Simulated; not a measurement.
**SiO2 (P3_121): the host for defect calculations**

Aim: the runs on the perfect crystal SiO2 (P3_121) that a defect calculation needs first.

Calculated with an electronic-structure code; plane-wave PAW DFT, PBEsol; relaxation of the host's cell and atoms; PAW set soft_1, in the first sound run; inputs show where later runs differ.

**1. Set-up**

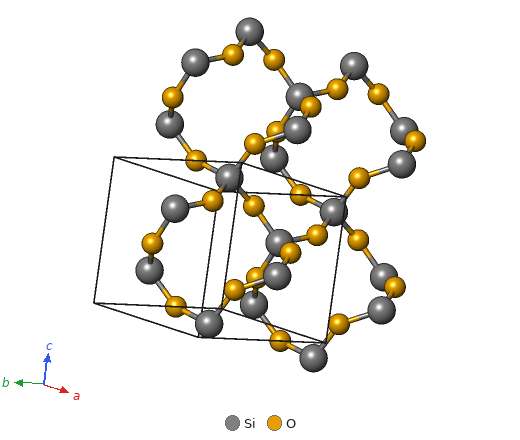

The cell as given, from a free direction (silicon grey, oxygen orange). 2×1×2 cells are drawn. Some periodic images of atoms are drawn too.

**2. Host cell relaxation**

Cell and atoms are relaxed together, until forces and stress fall under their thresholds.

Input file cell/input.yaml:

```yaml
crystal:
  lattice:
    - [4.9149662, 0.0, 0.0]
    - [-2.4574831, 4.2564856, 0.0]
    - [0.0, 0.0, 5.4313011]
  atoms:
    - { symbol: Si, position: [0.53108859, 0.53108859, 0.0] }
    - { symbol: Si, position: [0.0, 0.46891141, 0.66666667] }
    - { symbol: Si, position: [0.46891141, 0.0, 0.33333333] }
    - { symbol: O, position: [0.26922311, 0.41339429, 0.78489098] }
    - { symbol: O, position: [0.58660571, 0.85582882, 0.11822431] }
    - { symbol: O, position: [0.14417118, 0.73077689, 0.45155765] }
    - { symbol: O, position: [0.41339429, 0.26922311, 0.21510902] }
    - { symbol: O, position: [0.73077689, 0.14417118, 0.54844235] }
    - { symbol: O, position: [0.85582882, 0.58660571, 0.88177569] }
basis:
  ecutwfc: 420
  xc_grid: 2
hamiltonian:
  xc: pbesol
  pseudopotentials: { kind: paw, paw: { folder: soft_1 }, xc_functional: pbe }
kpoints:
  mp_grid: { grid: [7, 7, 5] }
scf:
  occupations: { method: fixed }
  max_iter: 100
relax:
  f_tol: 0.005
  max_steps: 60
  cell: {}
output:
  forces: true
  stress: true
checkpoint:
  write: "../cell.run"
  compress: false
  write_wavefunctions: false
  write_every: 100000
```

Command:

```console
$ dft run input.yaml --threads 32 --pin off --max-ram 84787MiB --backend cuda --events-out ev --progress --plain --runs-dir out --max-vram 78GiB
```

Numbers of over 12 decimals in the logs are rounded to 6 here.

Output:

```text
[... repeated set-up lines and file paths are left out, and long positions are rounded to six places ...]
Engine: dft, aarch64-unknown-linux-gnu
Pseudopotentials: kind: paw
Pseudopotential: Si, paw, valence charge 4, recommended cutoff 420 eV (normal), soft_1/Si.paw
Pseudopotential: O, paw, valence charge 6, recommended cutoff 420 eV (normal), soft_1/O.paw
Functional definition: PBEsol
  exchange = pbesol_x
  correlation = pbesol_c
[...]
Crystal: 9 atoms, lattice volume = 113.625 Å³
Basis set: ecut = 420 eV, 2209 PW (Γ), exchange–correlation on 72×72×80 points (8 copies of the dense FFT grid, shifted against one another)
Bands: 33, of which v1, the nominal top of the filled ones, is band 24 counted from 1 (23 counted from 0)
Symmetry: 6 space group operations
Space group: P3121 (ITA 152), of the structure as read, at distance tolerance 4.8e-5 Å
k-points: 32 of 245 (time reversal used)
Non-local potential: Si, projectors of the file, l = 0: 2, l = 1: 2, l = 2: 1
Non-local potential: O, projectors of the file, l = 0: 2, l = 1: 2, l = 2: 1
PAW form: soft (Blöchl's): semilocal exchange-correlation on the pseudo side does not see the compensation charge
PAW frozen core: Si, regenerated for the run's functional, and the local potential with it (the file was generated under x = pbe(κ = 0.804, μ = 0.219515), c = pbe(β = 0.066725))
PAW frozen core: O, regenerated for the run's functional, and the local potential with it (the file was generated under x = pbe(κ = 0.804, μ = 0.219515), c = pbe(β = 0.066725))
PAW one-centre angular grid: Si, 110 points (default); XC on 64 Gauss nodes
PAW one-centre angular grid: O, 110 points (default); XC on 64 Gauss nodes
Initial density: superposition of atomic densities (chi_scale 0.1, normalization cell, long waves kept (reshape's long-wave potential 0.01 eV rms))
Initial wavefunctions: pseudopotential atomic-orbital guess
[...]
Functional: x = pbesol(κ = 0.804, μ = 0.123457), c = pbesol(β = 0.046)
SCF iter   1: F=—  HF=-5244.301008 eV  |Δ(HF+E_count)|=         —  Δρ=1.24e-1  dr2=1.57e1  Hψ=4736
preconditioner: auto → Resta (q_TF=auto, 2.363 Å⁻¹)  ε∞=2.8  [insulator: Δε(μ)=7.128 eV  Ē_g=17.996 eV  n_scr=22 (ndim 8)  ℏωp=24.1 eV  f_vac=0.003  ε∞_Penn≈2.8]
SCF iter   2: F=—  HF=-5239.959281 eV  |Δ(HF+E_count)|=    4.34e0  Δρ=4.29e-2  dr2=8.81e-1  Hψ=2364
SCF iter   3: F=—  HF=-5239.861956 eV  |Δ(HF+E_count)|=   9.73e-2  Δρ=2.05e-2  dr2=2.69e-1  Hψ=988
automatic band count: iteration 3 solves 29 bands in place of 33: the levels show a gap, and the empty bands left out lie too high to hold charge; the band table lists the bands solved (type scf.n_extra_bands for more)
[...]
SCF 1 converged in 8 iterations: F = -5239.861946 eV  dr2 = 1.07e-8
  greatest PAW one-centre occupation: 0.859 electrons in one spin orbital (limit 2), on the O atom at site 6 (counted from 0), in its partial waves of l = 0
relax step   1: F+E_penalty+E_count = -5239.86194633 eV  Δ(F+E_penalty+E_count) = +0.000e0 eV  max|allowed force component| = 1.634e-1 eV/Å  Δτ_max = 0.0000 Å  P = +2.724 GPa  Ω = 113.625 Å³  (8 SCF iters, dr2 threshold 1.00e-7 eV, accepted)
[... the SCF cycles and remarks between the steps are left out from here to the last step ...]
relax step   2: F+E_penalty+E_count = -5239.86996661 eV  Δ(F+E_penalty+E_count) = -8.020e-3 eV  max|allowed force component| = 1.015e-1 eV/Å  Δτ_max = 0.0017 Å  P = +1.424 GPa  Ω = 114.405 Å³  energy of the carried Pulay correction = -1.927e-3 eV  (5 SCF iters, dr2 threshold 9.00e-7 eV, accepted)
[...]
Crystal: 9 atoms, lattice volume = 115.270 Å³
Basis set: ecut = 420 eV, 2221 PW (Γ), exchange–correlation on 72×72×80 points (8 copies of the dense FFT grid, shifted against one another)
[...]
SCF 3 converged in 5 iterations: F = -5239.872092 eV  dr2 = 6.03e-8
[...]
SCF 4 converged in 5 iterations: F = -5239.872793 eV  dr2 = 2.54e-8
[...]
SCF 5 converged in 5 iterations: F = -5239.872640 eV  dr2 = 5.49e-9
[...]
SCF 6 converged in 5 iterations: F = -5239.876789 eV  dr2 = 5.24e-11
[...]
SCF 7 converged in 5 iterations: F = -5239.876378 eV  dr2 = 8.45e-9
[...]
iter 1 solved again at ethr=2.26e-7 eV; its pass at ethr=3.10e-3 eV (dr2=1.08e-4 eV) is discarded
SCF iter   1: F=—  HF=-5239.876882 eV  |Δ(HF+E_count)|=         —  Δρ=1.51e-5  dr2=4.29e-8  Hψ=7648
eigensolver tolerance schedule: the retry pair's looser diagonalisation over-reported the residual by 2522.18 of it (diagonalisation noise at 0.22 of the residual, at the tolerance the schedule requests for it); [...]
[...]
SCF iter   2: F=—  HF=-5239.876985 eV  |Δ(HF+E_count)|=   1.03e-4  Δρ=7.24e-6  dr2=1.24e-8  Hψ=2454
SCF iter   3: F=—  HF=-5239.876985 eV  |Δ(HF+E_count)|=   2.08e-8  Δρ=2.08e-6  dr2=1.66e-9  Hψ=1522
SCF iter   4: F=—  HF=-5239.876985 eV  |Δ(HF+E_count)|=   1.74e-9  Δρ=3.49e-7  dr2=1.73e-10  Hψ=1514
SCF iter   5: F=-5239.876985 eV  HF=-5239.876985 eV  |Δ(HF+E_count)|=  2.15e-10  Δρ=1.08e-7  dr2=1.46e-11  Hψ=7011
SCF 8 converged in 5 iterations: F = -5239.876985 eV  dr2 = 1.46e-11
relax step   8: F+E_penalty+E_count = -5239.87698502 eV  Δ(F+E_penalty+E_count) = -6.072e-4 eV  max|allowed force component| = 8.224e-4 eV/Å  Δτ_max = 0.0000 Å  P = +0.012 GPa  Ω = 115.390 Å³  stress off target by 1.44e-2 GPa  SCF on the basis re-selected at this cell (its energy is not comparable with the rows above)  (5 SCF iters)
basis re-selected at this cell: Δ(F+E_penalty+E_count) = -6.072e-4 eV, ΔP = +0.004 GPa vs the last step (what re-selecting the basis moved, of the pressure what is left beyond the Pulay correction that the steps carried, after the strain that the cell walked [...]
SCF converged after 5 iterations
Free energy (F): -5239.876985 eV
Harris-Foulkes:  -5239.876985 eV  (|F-HF|=1.64e-11)
Internal energy: -5239.876985 eV  (E = F + TS)
E sigma→0 (E₀):  -5239.876985 eV
Fermi energy:    2.239612 eV
--- Per-component energies (eV) ---
  E_band       = -216.791675
  E_kinetic    = 1161.509028
  E_local      = -2937.309623  (includes V_loc(G=0)·N_el)
  E_nonlocal   = 382.533089
  E_hartree    = 1070.687601
  E_xc         = -594.901935
  E_vxc        = -691.576569  (∫ρ·V_xc dr)
  E_paw        = -2441.938790  (= ΣΔE_a)
  E_vpaw       = -273.327802  (= ΣTr[D̂ρ^β])
  E_aug_tail   = 0.005017  (compensation charges beyond the density's cutoff)
  E_ewald      = -1880.767780
  E_core_change = 0.306410  (= ΣΔE_core)
  E_smearing   = -0.000000  (= −TS)
  E_closure    = 0.000000  (closes the sum)
  Σ components = -5239.876985   (vs F -5239.876985, Δ=0.00e0)
--- Forces (eV/Å), atoms counted from 1 ---
  atom   1  Si    -0.00011047    -0.00019133    -0.00000000
  atom   2  Si    -0.00011047     0.00019133     0.00000000
  atom   3  Si     0.00022093     0.00000000     0.00000000
  atom   4  O      0.00043003    -0.00004841     0.00082243
  atom   5  O     -0.00017309     0.00039662     0.00082243
  atom   6  O     -0.00025694    -0.00034821     0.00082243
  [... 3 more lines of this table ...]
  max |Σ_I F_I| component: 3.00e-17 eV/Å
--- Stress (GPa, compression-positive) ---
        0.014450       0.000000       0.000000
        0.000000       0.014450       0.000000
        0.000000       0.000000       0.008183
  P = ⅓ Tr σ = 0.0124 GPa (0.124 kbar)
--- Band table (eV; the first three rows and the last of 32) ---
  k-point 0: bands = ["-17.0024", "-15.4924", "-15.4924", "-14.8495", "-14.8308", "-14.8308", "-5.9555", "-5.9555", "-3.1288", "-3.1232", [... rest cut ...]
  k-point 1: bands = ["-16.9252", "-15.9332", "-15.1155", "-14.8492", "-14.8397", "-14.8205", "-6.6225", "-5.1329", "-3.2865", "-3.1777", [... rest cut ...]
--- Relaxed structure (6 steps of the walk, 6 accepted, 2 SCFs on fresh bases) ---
  F+E_penalty+E_count = -5239.87698502 eV   max|allowed force component| = 8.224e-4 eV/Å   (the final SCF, on the basis selected at the relaxed cell)
  cell:  # Å, volume = 115.3897 Å³
    - [4.948414, 0, 3.1467769547728414e-18]
    - [-2.474207, 4.285452, -1.5733884773864207e-18]
    - [3.4773572017044256e-18, 0, 5.441322]
  atoms:
    - { symbol: Si, position: [0.529715, 0.529715, 0] }
    - { symbol: Si, position: [2.7287094550676746e-17, 0.470285, 0.666667] }
    - { symbol: Si, position: [0.470285, 0, 0.333333] }
    - { symbol: O, position: [0.267082, 0.412487, 0.785389] }
    - { symbol: O, position: [0.587513, 0.854595, 0.118722] }
    - { symbol: O, position: [0.145405, 0.732918, 0.452055] }
  [... 3 more lines of this table ...]
```

Elapsed: 4.6 s, on 1 × NVIDIA GB200 with 32 threads of Arm Neoverse V2, shared host; peak memory 0.99 GiB; 12 s of CPU time.

The steps of the relaxation:

```csv
step,energy less that of the first step (eV),largest force component (eV/Å),pressure (GPa),volume (Å³)
1,0.0000,0.1634,2.72,113.63
2,-0.0080,0.1015,1.42,114.41
3,-0.0101,0.0292,-0.01,115.27
4,-0.0108,0.0120,0.00,115.13
5,-0.0107,0.0013,0.00,115.20
6,-0.0148,0.0014,0.07,115.20
7,-0.0144,0.0008,0.01,115.39
8*,-0.0150,0.0008,0.01,115.39
```

Relaxation steps marked * repeat the geometry before them on a plane-wave basis chosen anew for their cell, so energy and pressure can jump there. The log counts 2 steps on a newly chosen plane-wave basis, not all of them marked here; energy and pressure can jump at such steps.

The run keeps the 6 symmetry operations that it works with, so distortions that break them were not tested.

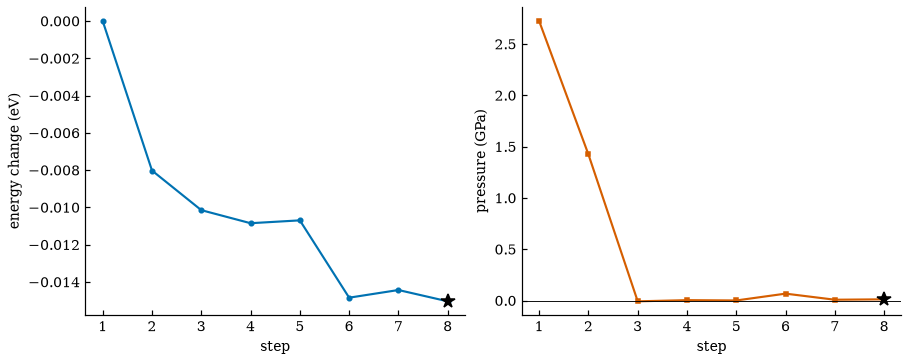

Energy and pressure along the relaxation. Stars mark steps on a basis chosen anew.

```csv
"conventional cell, symmetrised",before,after,change
a (Å),4.915,4.948,+0.7 %
b (Å),4.915,4.948,+0.7 %
c (Å),5.431,5.441,+0.2 %
volume (Å³/atom),12.63,12.82,+1.6 %
```

This step gave:

| Item | Value |
| --- | --- |
| pressure | 0.01236 GPa |

The relaxation ends with a largest force component of 8.2e-4 eV/Å and a pressure of 0.01 GPa.

**3. Dielectric tensors of the host**

The response to a uniform electric field gives the electronic dielectric tensor.

This step: plane-wave PAW DFPT, PBEsol; dielectric tensors, Born charges and zone-centre modes of the host; PAW set soft_1.

Input file eps/input.yaml:

```yaml
crystal:
  lattice:
    - [4.9484137309, 0.0, 0.0]
    - [-2.4742068654, 4.2854519994, 0.0]
    - [0.0, 0.0, 5.4413216671]
  atoms:
    - { symbol: Si, position: [0.5297148839, 0.5297148839, 0.0] }
    - { symbol: Si, position: [0.0, 0.4702851161, 0.6666666667] }
    - { symbol: Si, position: [0.4702851161, 0.0, 0.3333333333] }
    - { symbol: O, position: [0.2670818754, 0.4124867885, 0.7853886872] }
    - { symbol: O, position: [0.5875132115, 0.8545950869, 0.1187220206] }
    - { symbol: O, position: [0.1454049131, 0.7329181246, 0.4520553539] }
    - { symbol: O, position: [0.4124867885, 0.2670818754, 0.2146113128] }
    - { symbol: O, position: [0.7329181246, 0.1454049131, 0.5479446461] }
    - { symbol: O, position: [0.8545950869, 0.5875132115, 0.8812779794] }
basis:
  ecutwfc: 420
hamiltonian:
  xc: pbesol
  pseudopotentials: { kind: paw, paw: { folder: soft_1 }, xc_functional: pbe }
kpoints:
  mp_grid: { grid: [6, 6, 5] }
scf:
  occupations: { method: fixed }
  max_iter: 100
phonons:
  method: dfpt
  dielectric: true
  rigid_motions: translations
```

Output:

```text
[...]
Crystal: 9 atoms, lattice volume = 115.390 Å³
Basis set: ecut = 420 eV, 2221 PW (Γ), exchange–correlation on 72×72×96 points (8 copies of the dense FFT grid, shifted against one another)
Bands: 33, of which v1, the nominal top of the filled ones, is band 24 counted from 1 (23 counted from 0)
Symmetry: 6 space group operations
k-points: 92 of 180 (irreducible under 1 space group operation, time reversal used)
[...]
SCF iter   1: F=—  HF=-5244.198598 eV  |Δ(HF+E_count)|=         —  Δρ=1.21e-1  dr2=1.54e1  Hψ=13698
[...]
SCF iter   6: F=—  HF=-5239.876814 eV  |Δ(HF+E_count)|=   2.89e-4  Δρ=8.83e-5  dr2=1.40e-5  Hψ=4648
[...]
SCF iter   8: F=—  HF=-5239.876948 eV  |Δ(HF+E_count)|=   1.16e-4  Δρ=2.83e-6  dr2=1.03e-8  Hψ=5235
[...]
SCF iter  10: F=-5239.876948 eV  HF=-5239.876948 eV  |Δ(HF+E_count)|=  2.51e-10  Δρ=8.50e-8  dr2=7.08e-12  Hψ=24751
SCF 1 converged in 10 iterations: F = -5239.876948 eV  dr2 = 7.08e-12
[...]
the response reads at least the filled bands of the reference SCF and the lowest empty band at each k-point, and that SCF's band table does not vouch for those bands. The notice of the band table in this run's record says why
[...]
NSCF: frozen V_eff on 1 k-points
[...]
NSCF: frozen V_eff on 27 k-points, pencils in batches of 32, up to order 132
[...]
DFPT response loops at q = (0, 0, 0) (fractional): preconditioner auto → none (the input reference at scf.mixing.eps_inf says where Resta's filter doesn't serve); β = 0.50; Anderson in place of MSR1; [...]
[...]
DFPT response loops at Γ: preconditioner auto → none (the input reference at scf.mixing.eps_inf says where Resta's filter doesn't serve); β = 0.50; Broyden in place of MSR1
SCF converged after 10 iterations
[...]
0.000000     2.143531     0.000000
       -0.000000     0.000000     2.332910
  softest optical mode at Γ: 120.51 cm⁻¹; the repairs (sum rule, projections) moved no ω² at Γ by more than (2.21 cm⁻¹)²
  Born effective charges Z* (e; rows j = field, columns β = displacement):
    site 0:
         3.50631   -0.29404    0.27070
        -0.29404    3.16679   -0.15629
        -0.23283    0.13442    3.45545
    site 1:
         3.50631    0.29404   -0.27070
         0.29404    3.16679   -0.15629
         0.23283    0.13442    3.45545
    site 2:
         2.99703    0.00000    0.00000
         0.00000    3.67608    0.31257
        -0.00000   -0.26885    3.45545
    site 3:
        -2.28883   -0.08201   -0.81960
        -0.02996   -1.04773   -0.06594
        -0.82362   -0.13825   -1.72773
    site 4:
        -1.40649    0.53938    0.46691
         0.59143   -1.93007   -0.67683
         0.53154   -0.64416   -1.72773
    site 5:
        -1.30952   -0.53545    0.35270
        -0.48339   -2.02704    0.74277
         0.29208    0.78240   -1.72773
    site 6:
        -1.30952    0.53545   -0.35270
         0.48339   -2.02704    0.74277
        -0.29208    0.78240   -1.72773
    site 7:
        -1.40649   -0.53938   -0.46691
        -0.59143   -1.93007   -0.67683
        -0.53154   -0.64416   -1.72773
    site 8:
        -2.28883    0.08201    0.81960
         0.02996   -1.04773   -0.06594
         0.82362   -0.13825   -1.72773
  Z* charge neutrality: 1.904e-5 e pre-enforcement
  k-mesh period / interband length: 27.2 Å / 0.99 Å = 27.61 at k = (0.0000, 0.0000, 0.0000), direct gap 6.033 eV — 14 or more, which is no proof of convergence
  optical modes at Γ without the LO–TO term, one row a degenerate level:
      ω (cm⁻¹)  modes    IR ((D/Å)²/amu)
        120.51      2             0.0010
        196.96      1             0.0000
        248.48      2             0.4034
        335.14      1             0.0000
        340.20      1             4.6221
        370.45      2             5.7750
        420.87      2            16.0035
        441.19      1             0.0000
        465.39      1             8.6164
        675.05      2             1.2200
        756.65      1             3.4125
[...]
optical modes at Γ + LO–TO along q̂ = [1.0000, 0.0000, 0.0000]:
      ω (cm⁻¹)  modes    IR ((D/Å)²/amu)
[...]
optical modes at Γ + LO–TO along q̂ = [0.0000, 1.0000, 0.0000]:
      ω (cm⁻¹)  modes    IR ((D/Å)²/amu)
[...]
optical modes at Γ + LO–TO along q̂ = [0.0000, 0.0000, 1.0000]:
      ω (cm⁻¹)  modes    IR ((D/Å)²/amu)
[...]
362.76      1             0.9464
        370.45      2             5.7750
        420.87      2            16.0035
        441.19      1             0.0000
        516.87      1             5.0599
        675.05      2             1.2200
        768.39      1             1.7067
        776.13      2             6.7693
       1043.92      2            85.1675
       1060.83      1             0.0000
       1135.31      2             1.0783
       1213.32      1            53.7517
```

Wall time 8.7 s (1 × NVIDIA GB200 with 32 threads); peak memory 2 GiB; 46 s of CPU time.

The column dr2 measures how far the density is from self-consistency, as an energy; F and HF (Harris–Foulkes) agree once it is small.

Electronic dielectric tensor:

```
2.49 0.00 0.00
0.00 2.49 0.00
0.00 0.00 2.52
```

Static dielectric tensor:

```
4.63 0.00 0.00
0.00 4.63 0.00
0.00 0.00 4.85
```

The principal values of the electronic dielectric tensor are 2.49, 2.49 and 2.52. The principal values of the static dielectric tensor are 4.63, 4.63 and 4.85.

(Part 1 of 2 ends here.)

[Logs are printed without paths, hosts, clocks, repeated set-up lines and the standing remarks that a program may print on its own settings, such as how far it seeks lower states.]

[Hosts, paths, dates, database ids (printed as entryN), source tags and the programs' standing remarks are cut or masked in the printed files.]

[Runs of the host that timed out are not shown.]

[For some hosts the program warned that the k-mesh of the response run may be too coarse for force constants and the static dielectric constant; such warnings are not always shown.]
